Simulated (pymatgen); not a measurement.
# Reading strain from powder lines: SrCuO₂

SrCuO₂ (space group Cmcm, No. 63); a = 3.565 Å, b = 16.326 Å and c = 3.921 Å. Kinematic patterns for Cu Kα radiation (1.5418 Å), computed for this cell and for copies with all axes scaled by +0.5 % and +1.0 %.

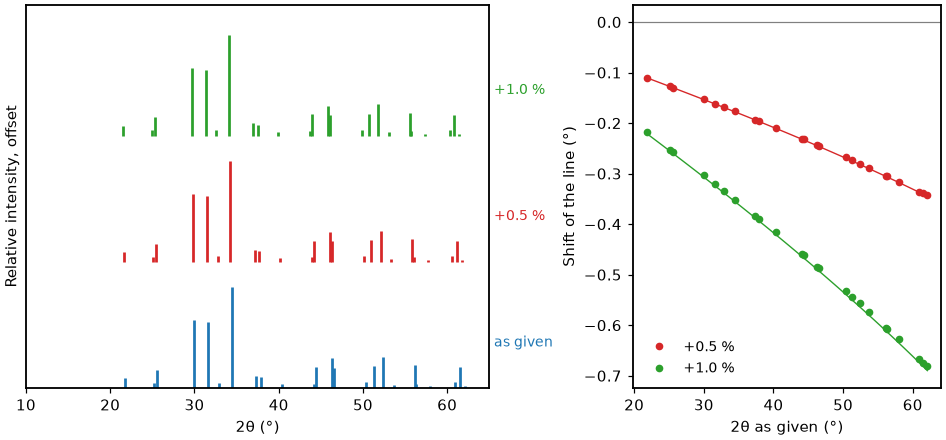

When every axis grows by 1.0 %, (040) at 21.77° moves by −0.22° and (191) at 62.10° by −0.68°. Differentiating Bragg's law gives Δ(2θ) = −2 tan θ · Δd/d (the curves on the right), so the same strain shifts lines at high angles most. That's why lattice constants are best taken from them.

Measured cost of the runs behind these results (pymatgen, X-ray powder pattern, SrCuO2): 3 runs, 1.5 s each, on 1 thread of Arm Neoverse V1, shared host.
